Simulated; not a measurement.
## Single-point calculation of CH$_{3}$F

The run: single-point calculation of CH$_{3}$F. Method and program: RKS wB97M-V/def2-TZVPPD.

The input adds 3 ghost centres (basis functions without nuclei or electrons, not drawn) at the places of a partner molecule, so the energy is that in the basis of the pair. The geometry: rigid move from PBE0-D4/def2-TZVP.

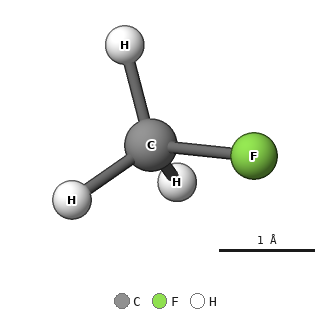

*The input geometry (ball-and-stick view, seen at a tilt).*

Bond lengths as drawn: C–F 1.38 Å and C–H 1.09 Å.

### Input
```yaml
crystal:
  periodic: [false, false, false]
  atoms:
    - {symbol: C, position_ang: [0.004015, -0.065947, -1.410773]}
    - {symbol: F, position_ang: [-0.787273, 0.863749, -0.762773]}
    - {symbol: H, position_ang: [0.793135, 0.460232, -1.951388]}
    - {symbol: H, position_ang: [-0.616955, -0.629914, -2.109438]}
    - {symbol: H, position_ang: [0.438566, -0.736685, -0.666715]}
basis:
  gaussian:
    orbitals: "def2-TZVPPD.json"
    ghost_atoms:
      - {symbol: Se, position_ang: [-0.153525, -0.550367, 2.997436]}
      - {symbol: H, position_ang: [-0.660726, 0.378000, 1.979797]}
      - {symbol: H, position_ang: [1.014855, 0.301793, 3.242670]}
hamiltonian: {xc: {name: wB97M-V}}
```

Command:
```bash
dft run in.yaml --threads 4 --pin off --events-out ev --progress --plain --max-ram 9574MiB
```

### Log
```
Functional definition: wB97M-V
  name "wB97M-V"
  cite "Mardirossian & Head-Gordon, J. Chem. Phys. 144, 214110 (2016) doi:10.1063/1.4952647"
  cite "Becke, J. Chem. Phys. 107, 8554 (1997) doi:10.1063/1.475007"
  cite "Vydrov & Van Voorhis, J. Chem. Phys. 133, 244103 (2010) doi:10.1063/1.3521275"
  # Of w^i u^j: cxij and so on, Table III.
  parameter omega = 0.3/bohr
  parameter cx = 0.15
  parameter cx01 = 1.007
  parameter cx10 = 0.259
  parameter css00 = 0.443
  parameter css04 = -1.437
  parameter css10 = -4.535
  parameter css20 = -3.390
  parameter css43 = 4.278
  parameter cos00 = 1.000
  parameter cos10 = 1.358
  parameter cos20 = 2.924
  parameter cos21 = -8.812
  parameter cos60 = -1.390
  parameter cos61 = 9.142
  parameter b = 6.0
  parameter c = 0.01
  gx(w, u) = 1 - cx + cx01*u + cx10*w
  gss(w, u) = css00 + css04*u^4 + css10*w + css20*w^2 + css43*w^4*u^3
  gos(w, u) = cos00 + cos10*w + (cos20 + cos21*u)*w^2 + (cos60 + cos61*u)*w^6
  exchange = spin_sum(e_x_unif_sr(omega)*gx(b97_w, b97_u_x)) + cx*exact_x_sr(omega) + exact_x_lr(omega)
  correlation = spin_sum(e_c_pw_mod_same_spin*gss(b97_w, b97_u_same))
      + integral(e_c_pw_mod_opposite_spin*gos(b97_w_opposite, b97_u_opposite)) + vv10(b, c)
1067 factors; their error is unknown
298 factors; integrals over basis functions are off by at most 3.7e-5 eV
mean field evaluation 1: about -3801.6795 eV, gradient 2.5e1 eV
mean field evaluation 2: about -3802.1728 eV, gradient 2.1e1 eV
mean field evaluation 4: about -3802.7754 eV, gradient 1.0e0 eV
mean field evaluation 8: about -3802.7739 eV, gradient 4.4e-1 eV
mean field -3802.77410299 eV, -139.7493706719 hartree, gradient 1.1e-5 eV, S^2 0.000000; 0 other end points of the search recorded, 0 dependent functions left out
reference -3802.77414899 eV, -139.7493723624 hartree; 9, 9 occupied and 210, 210 virtual orbitals, 1067 factors
Total energy: -3802.77414899 eV, -139.7493723624 hartree
```

### Summary

| quantity | value |
| --- | --- |
| outcome | converged |
| total energy | −3802.7741 eV |
| SCF solution under orbital rotations | stable |
| hardware | 4 threads of Intel Xeon, 31 GiB of memory available, shared host |
| wall time | 1.8 s (CPU time 6.3 s) |
| peak memory | 0.46 GiB |
